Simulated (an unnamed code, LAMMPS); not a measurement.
## Atom list for Liquid propylene carbonate at 300 K (117 atoms)

9 propylene carbonate placed at random, at 1.2 g/cm³; overlaps pushed apart, then 10 ps at 400 K with MMFF94 bonds, angles, torsions, charges and radii (Halgren, J. Comput. Chem. 17, 490 (1996)) in harmonic and 12-6 forms. Snapshot after 20 ps at 300 K and fixed volume.

Geometry: the geometry as built. Computed with the unnamed code: Kohn-Sham DFT, PBE+D4, PAW (set soft_2), plane waves; cutoff 420 eV, Γ point, gaussian smearing of 0.025 eV; density 1.20 g/cm³.

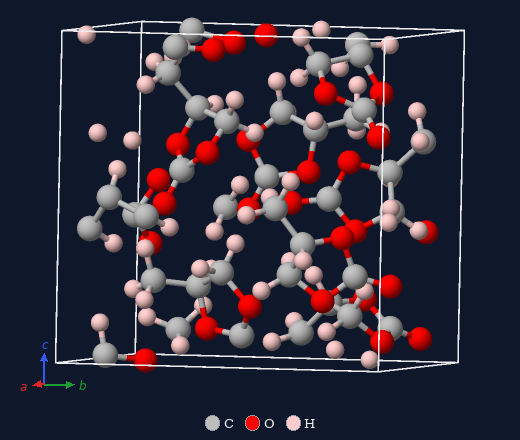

The structure (carbon light grey, oxygen red, hydrogen pink). Bonds to atoms that aren't drawn are left out. Some periodic images of atoms are drawn too.

Cell vectors (Å):

```
10.830 0.000 0.000
0.000 10.830 0.000
0.000 0.000 10.830
```

Positions in Å, forces in eV/Å, q the Löwdin charge in e:

```csv
atom,x,y,z,q,fx,fy,fz
C1,0.005,2.945,4.853,-0.48,2.694,-0.512,0.554
C2,10.470,1.610,5.431,0.12,-1.918,1.388,1.144
C3,9.777,0.802,4.373,-0.07,0.161,0.769,1.206
O4,0.101,0.469,3.621,-0.30,0.321,-0.921,-0.799
C5,1.052,0.159,4.563,0.70,0.710,-0.786,-1.001
O6,1.896,10.151,4.284,-0.41,-0.128,1.077,1.057
O7,0.878,0.891,5.713,-0.27,-0.347,-1.075,-1.048
H8,0.792,2.776,4.079,0.18,-0.604,0.329,0.191
H9,0.506,3.530,5.611,0.20,0.306,0.308,0.435
H10,10.066,3.548,4.495,0.21,-1.816,0.730,-0.798
H11,9.791,1.696,6.329,0.20,1.075,-0.242,-0.400
H12,9.401,10.729,4.818,0.20,-0.712,-0.514,0.015
H13,9.010,1.420,3.890,0.23,0.258,-0.422,-0.431
C14,6.194,8.782,10.474,-0.47,0.217,1.971,-0.431
C15,7.620,9.242,10.193,0.11,-1.258,-0.763,2.332
C16,8.449,8.043,9.886,-0.05,0.136,-1.411,-0.105
O17,9.442,8.546,8.964,-0.28,-0.855,0.766,-0.106
C18,8.886,9.704,8.446,0.70,2.028,0.359,-2.002
O19,9.475,10.358,7.581,-0.42,-1.253,-0.854,1.349
O20,7.668,9.984,8.959,-0.27,0.757,0.239,0.282
H21,5.597,9.709,10.474,0.19,-0.392,-0.442,0.220
H22,6.036,8.185,0.513,0.22,0.292,-0.038,1.146
H23,5.900,8.132,9.697,0.21,-0.685,-0.613,-1.441
H24,7.968,9.834,0.282,0.18,-0.028,-0.303,-1.471
H25,8.912,7.564,10.757,0.22,0.221,0.290,-0.148
H26,7.808,7.238,9.399,0.17,0.728,0.761,0.100
C27,4.675,10.679,7.322,-0.47,-0.224,-1.223,-0.532
C28,4.454,9.523,6.284,0.09,1.285,3.516,1.438
C29,5.122,9.791,5.021,-0.06,-1.419,2.362,-1.903
O30,5.033,8.541,4.360,-0.26,0.580,-1.306,0.282
C31,5.198,7.678,5.392,0.69,-0.962,-4.212,-0.472
O32,5.259,6.426,5.238,-0.43,0.659,3.538,0.655
O33,5.058,8.309,6.602,-0.27,1.260,-2.499,0.258
H34,4.301,10.356,8.294,0.20,0.126,-0.093,0.282
H35,4.133,0.785,7.086,0.22,0.239,-0.495,-0.369
H36,5.761,0.017,7.357,0.20,-0.216,0.206,0.262
H37,3.483,9.293,6.050,0.21,-3.097,-0.134,-0.170
H38,4.586,10.560,4.420,0.21,0.515,-0.419,0.220
H39,6.147,9.991,5.168,0.20,1.476,0.760,0.067
C40,1.499,5.917,0.885,-0.50,0.146,0.086,-0.723
C41,1.923,6.971,1.882,0.09,2.172,-1.802,-0.288
C42,3.020,7.913,1.521,-0.07,3.344,-1.103,0.274
O43,2.442,8.869,0.692,-0.29,-2.170,0.224,-0.919
C44,1.105,8.808,1.081,0.70,-0.243,3.258,-0.907
O45,0.258,9.612,0.742,-0.40,0.537,-0.734,-0.159
O46,0.930,7.896,2.007,-0.24,-3.232,0.229,1.173
H47,2.154,5.107,0.586,0.20,0.749,-0.116,0.597
H48,1.229,6.335,10.759,0.18,-0.251,0.645,-0.549
H49,0.595,5.459,1.221,0.21,-0.863,-0.416,0.518
H50,2.178,6.470,2.794,0.23,-0.144,-0.095,1.147
H51,3.434,8.496,2.367,0.20,-0.059,-0.690,0.193
H52,3.825,7.347,1.016,0.20,-0.006,0.522,-0.080
C53,9.150,6.855,5.171,-0.46,0.519,0.921,1.958
C54,8.972,7.752,4.004,0.10,0.024,-2.849,1.414
C55,8.128,7.117,2.989,-0.06,0.436,-1.425,-0.274
O56,8.026,8.229,2.152,-0.26,-1.035,0.704,-2.407
C57,7.858,9.256,2.967,0.70,-0.666,1.409,0.432
O58,7.444,10.343,2.670,-0.39,-0.072,0.355,-0.287
O59,8.200,8.888,4.232,-0.29,-0.278,1.821,0.631
H60,8.199,6.435,5.488,0.20,-0.259,-0.409,-0.060
H61,9.499,7.438,6.069,0.19,0.077,-0.434,-0.608
H62,9.884,6.072,4.953,0.20,-0.085,-0.037,0.026
H63,9.873,8.004,3.514,0.20,1.580,0.579,-0.291
H64,8.645,6.320,2.460,0.22,-0.271,-0.414,-0.216
H65,7.132,6.889,3.394,0.19,0.091,-0.518,-0.150
C66,1.660,1.835,0.883,-0.46,-0.302,0.008,-0.031
C67,0.608,1.844,10.604,0.10,2.523,0.259,0.852
C68,10.123,1.490,0.274,-0.06,-2.168,-2.061,0.483
O69,9.325,2.643,0.112,-0.27,-0.416,0.816,-1.210
C70,10.084,3.633,10.364,0.69,-1.763,2.340,2.012
O71,9.622,4.793,10.298,-0.44,1.340,-2.357,-0.805
O72,0.530,3.239,10.242,-0.27,-0.825,0.786,-1.187
H73,2.557,2.135,0.394,0.21,1.165,0.548,-0.168
H74,1.861,0.832,1.269,0.21,-0.367,0.002,0.252
H75,1.397,2.591,1.678,0.17,0.158,-0.856,-0.543
H76,0.932,1.307,9.729,0.23,0.175,-0.432,-0.504
H77,9.675,0.543,10.680,0.20,0.216,1.124,-0.130
H78,10.145,1.295,1.329,0.22,0.115,-0.213,0.867
C79,5.234,1.852,2.592,-0.48,-0.064,-0.594,1.629
C80,4.687,3.227,2.437,0.10,0.646,-0.408,0.790
C81,5.731,4.243,2.913,-0.09,0.462,-0.543,-0.776
O82,5.798,5.243,1.836,-0.28,-1.154,-0.909,0.608
C83,4.971,4.777,0.859,0.70,0.880,-0.306,-1.242
O84,4.785,5.368,10.655,-0.42,-0.260,0.526,-0.277
O85,4.521,3.498,1.041,-0.28,0.004,1.495,0.247
H86,4.620,1.032,2.269,0.20,-0.948,-0.367,-0.032
H87,5.608,1.644,3.631,0.20,-0.435,0.292,-0.692
H88,6.080,1.770,1.973,0.22,1.553,-0.025,-0.896
H89,3.762,3.422,2.962,0.21,-0.628,-0.110,0.088
H90,5.485,4.641,3.865,0.24,-0.543,1.061,0.734
H91,6.701,3.775,3.055,0.21,0.463,-0.027,-0.427
C92,6.457,2.512,9.401,-0.49,-0.899,0.109,-1.419
C93,5.960,3.410,8.269,0.11,-3.581,-0.272,2.311
C94,6.722,4.579,7.881,-0.07,-0.317,2.748,0.829
O95,7.561,4.158,6.870,-0.27,0.515,-1.221,-2.202
C96,6.880,3.139,6.262,0.69,1.045,-0.914,-1.953
O97,7.200,2.661,5.166,-0.42,-0.717,0.671,1.980
O98,5.847,2.741,7.048,-0.26,1.043,-1.336,-2.464
H99,5.656,1.853,9.717,0.21,-0.093,-0.452,0.006
H100,6.786,3.047,10.246,0.22,0.365,1.014,1.068
H101,7.300,1.977,9.024,0.21,0.758,-0.855,-0.180
H102,4.863,3.704,8.367,0.20,1.179,-0.090,0.943
H103,6.003,5.338,7.509,0.19,0.475,0.127,-0.073
H104,7.374,4.991,8.611,0.23,0.348,0.549,1.200
C105,1.649,7.656,7.914,-0.45,0.466,0.018,0.416
C106,2.569,6.539,7.559,0.12,1.995,3.128,0.072
C107,2.129,5.303,8.067,-0.07,-0.388,-2.682,1.571
O108,2.674,4.313,7.159,-0.29,0.148,0.401,-0.045
C109,2.744,4.983,5.971,0.70,-0.350,-0.225,-0.839
O110,2.796,4.416,4.901,-0.40,0.391,0.716,0.415
O111,2.624,6.346,6.167,-0.28,-0.171,-1.373,-1.794
H112,2.008,8.591,7.516,0.21,0.085,0.630,0.138
H113,1.526,7.662,9.000,0.20,0.097,0.440,0.105
H114,0.690,7.455,7.500,0.21,-1.106,-0.121,-0.474
H115,3.625,6.758,7.871,0.17,-0.515,-0.034,0.046
H116,2.480,5.189,9.085,0.22,0.174,-0.646,0.324
H117,1.059,5.209,8.037,0.20,-0.941,-0.184,0.065
```

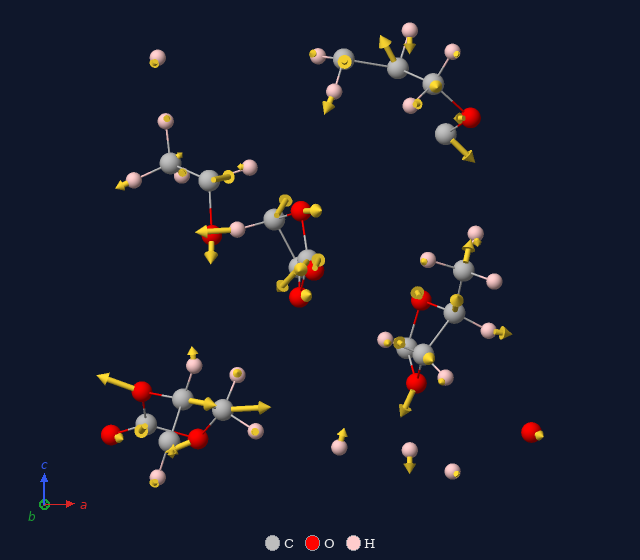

The forces as arrows, the longest 4.35 eV/Å. Drawn is a slice 4 Å thick, seen along the normal of the ac plane. Bonds to atoms that aren't drawn are left out.

The force components of 1.1 eV/Å r.m.s. hold both thermal displacement and the mismatch between the potential that made the cell and DFT, above all in bond lengths inside molecules. The network of contacts between molecules at the start is that of the classical potential that made the cell, and needn't be the one that DFT or experiment would give. The density was typed from a rule of thumb and may lie off the real one at this temperature. Only the Γ point is sampled, in a cell whose shortest periodic width is 11 Å. The Löwdin charges lack the electrons that the projection spills, 0.041 e an atom on average.

The r.m.s. force component is 1.08 eV/Å; the longest force, 4.35 eV/Å, acts on C31.

Run time: 12 s on 4 threads of AMD EPYC 9R45 (Zen 5), shared host (unnamed code, SCF and DOS, PBE+D4, H6C4O3, 117 atoms, k-mesh 1×1×1, cutoff 420 eV).

[Logs are printed without paths, hosts, clocks, repeated set-up lines and the standing remarks that a program may print on its own settings, such as how far it seeks lower states.]

[Hosts, paths, dates, database ids (printed as entryN), source tags and the programs' standing remarks are cut or masked in the printed files.]

[The MMFF94 radii named for the starting cell were scaled by 0.96; in molecules described by MMFF94, hydrogen bound to N, O or S took a small fixed 12-6 site in their place.]
